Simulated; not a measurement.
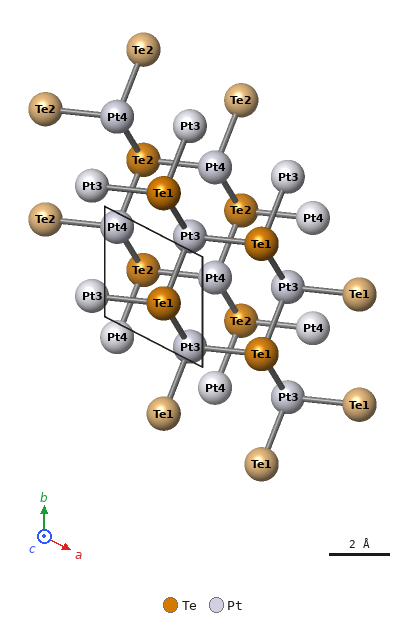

The input geometry (ball-and-stick view of the cell of the calculation, repeated 2 × 2 × 1, along the c axis; neighbours outside the cell are drawn fainter; atoms are numbered from 1 in the order of the input). An atom can appear more than once, as a periodic image.

Single-point calculation, with input and output: PtTe

- system: PtTe (4 atoms in the cell)
- method: DFT, PBE, dispersion d3bj, plane waves, PAW, no spin polarisation (unnamed code)

The structure derives from an entry of the Crystallography Open Database. Figures and captions count atoms from 1; the log counts them from 0 in places.

## The input
```yaml
crystal:
  lattice:
    - [3.8668669145, 3.2596e-06, -0.0066077939]
    - [-1.9334306343, 3.3488066108, 0.0066077939]
    - [-1.944986657, 1.12293857, 6.7886815758]
  atoms:
    - { symbol: Te, position: [0.6035946762, 0.3964053238, 0.8067388912] }
    - { symbol: Te, position: [0.3964053238, 0.6035946762, 0.1932611088] }
    - { symbol: Pt, position: [0.8717707834, 0.1282292166, 0.6132040684] }
    - { symbol: Pt, position: [0.1282292166, 0.8717707834, 0.3867959316] }
  symmetry: { detect: false }
kpoints:
  mp_grid: { grid: [9, 9, 5] }
hamiltonian:
  xc: pbe
  dispersion: d3bj
  pseudopotentials: { kind: paw, source: jth }
scf:
  occupations: { method: gaussian, width: 0.1 }
output:
  forces: true
  eigenvalues: true
  stress: true
```

Run as:
```bash
dft run input.yaml --threads 4 --pin off --max-ram 10240MiB --backend cpu --events-out ev --progress --plain --runs-dir out
```

## What the program printed
```
Warning: [file] the checks of this Te dataset prove no rule for summing its radial tables, as where they were carried onto another mesh than they were made on, and Gregory's rule is taken, under which a leading mesh point left out moves its sums only by what lay on the interval it spanned. That does not make them correct, and they differ from Quantum ESPRESSO's on this file; a re-export a fraction of a mesh step off can move them. hamiltonian.pseudopotentials.radial_quadrature: simpson_from_first_knot sums it by `pw.x`'s rule; on a PAW file no value gives `pw.x`'s numbers. What more to know: hamiltonian.pseudopotentials.radial_quadrature, in the input reference
Warning: [file] the checks of this Pt dataset prove no rule for summing its radial tables, as where they were carried onto another mesh than they were made on, and Gregory's rule is taken, under which a leading mesh point left out moves its sums only by what lay on the interval it spanned. That does not make them correct, and they differ from Quantum ESPRESSO's on this file; a re-export a fraction of a mesh step off can move them. hamiltonian.pseudopotentials.radial_quadrature: simpson_from_first_knot sums it by `pw.x`'s rule; on a PAW file no value gives `pw.x`'s numbers. What more to know: hamiltonian.pseudopotentials.radial_quadrature, in the input reference
Engine: dft, x86_64-unknown-linux-gnu
Pseudopotentials: kind: paw
Pseudopotential: Te, paw, valence charge 6, recommended cutoff 540 eV (normal), Te.paw
Pseudopotential: Pt, paw, valence charge 10, recommended cutoff 750 eV (normal), Pt.paw
Functional definition: PBE
  parameter kappa = 0.804
  parameter beta = 0.06672455060314922
  exchange = pbe_x(kappa = kappa, mu = beta*pi^2/3)
  correlation = pbe_c(beta = beta)
Crystal: 4 atoms, lattice volume = 87.852 Å³
Basis set: ecut = 750 eV, 4073 PW (Γ), exchange–correlation on 72×72×128 points (8 copies of the dense FFT grid, shifted against one another)
Bands: 20, of which v1, the nominal top of the filled ones, is band 16 counted from 1 (15 counted from 0)
Symmetry: 1 space group operations
k-points: 203 of 405 (time reversal used)
Non-local potential: Te, projectors of the file, l = 0: 2, l = 1: 2
Non-local potential: Pt, projectors of the file, l = 0: 2, l = 1: 2, l = 2: 2
PAW form: soft (Blöchl's): semilocal exchange-correlation on the pseudo side does not see the compensation charge
PAW one-centre angular grid: Te, 110 points (default); XC on 64 Gauss nodes
PAW one-centre angular grid: Pt, 590 points (default); XC on 64 Gauss nodes
Initial density: superposition of atomic densities (chi_scale 0.1, normalization cell, long waves kept (reshape's long-wave potential 0.04 eV rms))
Initial wavefunctions: pseudopotential atomic-orbital guess
Functional: x = pbe(κ = 0.804, μ = 0.2195149727645171), c = pbe(β = 0.06672455060314922)
SCF iter   1: F=—  HF=-30205.561165 eV  |F-HF|=—  |Δ(HF+E_count)|=         —  Δρ=5.23e-2  dr2=2.27e0  ethr=3.10e-3  ⟨swp⟩=11.0  Hψ=35999  notcnv=0
preconditioner: auto → Kerker (q_TF=auto, 2.306 Å⁻¹)  [metal: Δε(μ)=0.013 eV  Ē_g=7.055 eV  σ=0.100 eV  W_gap=0.07  n_scr=22 (ndim 8)  ℏωp=22.4 eV  f_vac=0.002  D(μ)=2.30/eV (n_scr^D=16)]
SCF iter   2: F=—  HF=-30205.134526 eV  |F-HF|=—  |Δ(HF+E_count)|=   4.27e-1  Δρ=2.43e-2  dr2=4.49e-1  ethr=3.10e-3  ⟨swp⟩=3.8  Hψ=9265  notcnv=0  defer=13
SCF iter   3: F=—  HF=-30205.005696 eV  |F-HF|=—  |Δ(HF+E_count)|=   1.29e-1  Δρ=6.61e-3  dr2=3.80e-2  ethr=1.40e-3  ⟨swp⟩=2.7  Hψ=6441  notcnv=0  defer=27
SCF iter   4: F=—  HF=-30204.999768 eV  |F-HF|=—  |Δ(HF+E_count)|=   5.93e-3  Δρ=1.28e-3  dr2=2.24e-3  ethr=1.19e-4  ⟨swp⟩=2.5  Hψ=7090  notcnv=0  defer=27
SCF iter   5: F=—  HF=-30205.000665 eV  |F-HF|=—  |Δ(HF+E_count)|=   8.97e-4  Δρ=4.11e-4  dr2=5.71e-4  ethr=7.00e-6  ⟨swp⟩=2.6  Hψ=8962  notcnv=0  defer=27
SCF iter   6: F=—  HF=-30205.000633 eV  |F-HF|=—  |Δ(HF+E_count)|=   3.16e-5  Δρ=1.30e-4  dr2=1.16e-5  ethr=1.78e-6  ⟨swp⟩=2.6  Hψ=6786  notcnv=0  defer=27
SCF iter   7: F=—  HF=-30205.000639 eV  |F-HF|=—  |Δ(HF+E_count)|=   6.35e-6  Δρ=3.33e-5  dr2=1.41e-6  ethr=3.62e-8  ⟨swp⟩=2.4  Hψ=7770  notcnv=0  defer=27
SCF iter   8: F=—  HF=-30205.000639 eV  |F-HF|=—  |Δ(HF+E_count)|=   9.99e-8  Δρ=1.05e-5  dr2=1.13e-7  ethr=4.40e-9  ⟨swp⟩=2.6  Hψ=7808  notcnv=0  defer=27
SCF iter   9: F=-30205.000639 eV  HF=-30205.000639 eV  |F-HF|=2.95e-9  |Δ(HF+E_count)|=   2.51e-8  Δρ=2.55e-6  dr2=8.15e-9  ethr=3.13e-10  ⟨swp⟩=10.6  Hψ=27674  notcnv=0
SCF 1 converged in 9 iterations: F = -30205.000639 eV  dr2 = 8.15e-9
  greatest PAW one-centre occupation: 0.840 electrons in one spin orbital (limit 2), on the Pt atom at site 2 (counted from 0), in its partial waves of l = 2
```

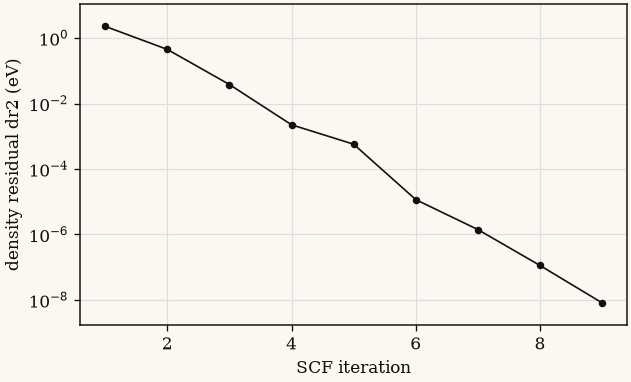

Convergence of the self-consistent field: density residual dr2 against the SCF iteration. The residual falls at every step.

```
SCF converged after 9 iterations
Free energy (F): -30205.000639 eV
Harris-Foulkes:  -30205.000639 eV  (|F-HF|=2.95e-9)
Internal energy: -30204.991117 eV  (E = F + TS)
E sigma→0 (E₀):  -30204.995878 eV
Entropy (-TS):   -0.009522 eV (-2.381 meV/atom)
Fermi energy:    11.186025 eV
--- Per-component energies (eV) ---
  E_band       = 213.244349
  E_kinetic    = 560.965174
  E_local      = -870.164334  (includes V_loc(G=0)·N_el)
  E_nonlocal   = 266.311892
  E_hartree    = 440.145526
  E_xc         = -378.370756
  E_vxc        = -346.478172  (∫ρ·V_xc dr)
  E_paw        = -28460.808356  (= ΣΔE_a)
  E_vpaw       = -277.681063  (= ΣTr[D̂ρ^β])
  E_aug_tail   = 0.000097  (compensation charges beyond the density's cutoff)
  E_ewald      = -1760.665582
  E_disp       = -2.404778  (pairwise vdW)
  E_smearing   = -0.009522  (= −TS)
  E_closure    = -0.000000  (closes the sum)
  Σ components = -30205.000639   (vs F -30205.000639, Δ=0.00e0)
--- Forces (eV/Å), atoms counted from 1 ---
  atom   1  Te     0.00169692    -0.00097976     0.27152747
  atom   2  Te    -0.00169707     0.00097983    -0.27152866
  atom   3  Pt    -0.00113662     0.00065626    -0.27433812
  atom   4  Pt     0.00113669    -0.00065627     0.27433714
  max |Σ_I F_I| component: 2.17e-6 eV/Å
--- Stress (GPa, compression-positive) ---
        5.445815       0.016531      -0.005990
        0.016531       5.464903       0.003458
       -0.005990       0.003458       1.187622
  P = ⅓ Tr σ = 4.0328 GPa (40.328 kbar)
--- Band table (eV; the first three rows and the last of 203) ---
  k-point 0: bands = ["-2.3866", "-0.7687", "4.1049", "5.7503", "5.7596", "6.5614", "6.5669", "6.6266", "8.1992", "8.2058", "9.1939", "9.2047", "9.4579", "11.8654", "11.9090", "11.9138", "12.1574", "14.1139", "14.1486", "16.0955"]
  k-point 1: bands = ["-2.2902", "-0.9700", "4.4618", "5.7598", "5.7672", "6.5407", "6.5451", "6.5664", "8.1993", "8.2103", "9.2039", "9.2141", "9.4571", "10.5026", "12.0218", "12.0531", "13.4919", "13.8249", "13.8483", "16.0838"]
  k-point 2: bands = ["-2.0504", "-1.3617", "5.2074", "5.7763", "5.7806", "6.3419", "6.5064", "6.5083", "8.2031", "8.2209", "9.2145", "9.2236", "9.2987", "9.5561", "12.4434", "12.4503", "13.2196", "13.2300", "14.5836", "16.0913"]
  k-point 202: bands = ["-1.0411", "-0.2945", "4.7491", "5.0262", "6.1169", "6.3157", "7.0201", "7.1915", "7.5530", "8.1894", "8.3260", "8.7140", "8.8863", "9.3256", "9.4359", "10.1211", "11.2669", "13.2494", "14.5478", "16.1491"]
```

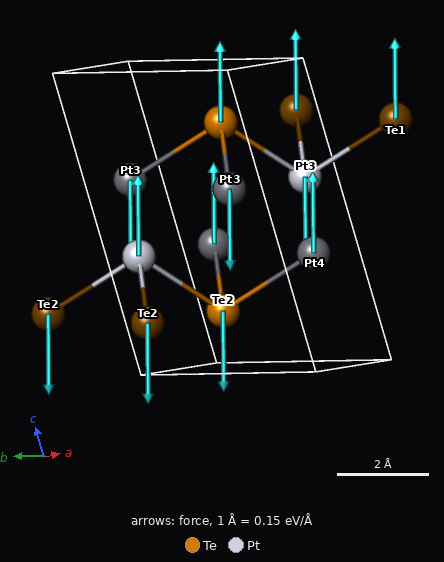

Forces on the atoms as teal arrows (ball-and-stick view of the cell of the calculation, seen at an oblique angle; neighbours outside the cell are drawn fainter; atoms are numbered from 1 in the order of the input). The largest act on Pt3, Pt4 (0.27 eV/Å); Te1, Te2 (0.27 eV/Å). The geometry is not a stationary point of this energy.

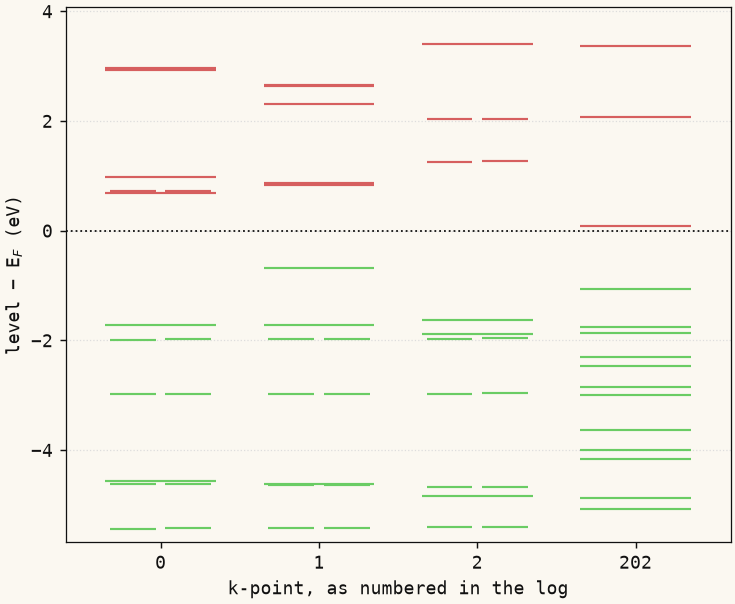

Kohn–Sham levels near the Fermi level (dotted) at the few k-points that the log prints; levels within 0.02 eV of each other stand side by side. The system is metallic on the full mesh.

## Key numbers

| quantity | value |
| --- | --- |
| outcome | converged |
| space group (tolerance 0.01 Å) | C2/m (12) |
| electrons treated | 32 |
| free energy | −30205.0006 eV |
| Fermi energy | 11.186 eV |
| gap on the k-point mesh | none (metallic) |
| pressure | 4.03 GPa |
| largest force (length of the vector) | 0.274 eV/Å |
| hardware | 4 threads of Intel Xeon (Granite Rapids), 32 GiB of memory available, shared host |
| wall time | 9.6 s (CPU time 37 s) |
| peak memory | 0.99 GiB |

## Remarks

Settings chosen away from the usual ones: hamiltonian.pseudopotentials set to {"kind": "paw", "source": "jth"}; crystal.symmetry set to {"detect": false}; basis.ecutwfc removed. Spin–orbit coupling is left out, which matters for Pt.
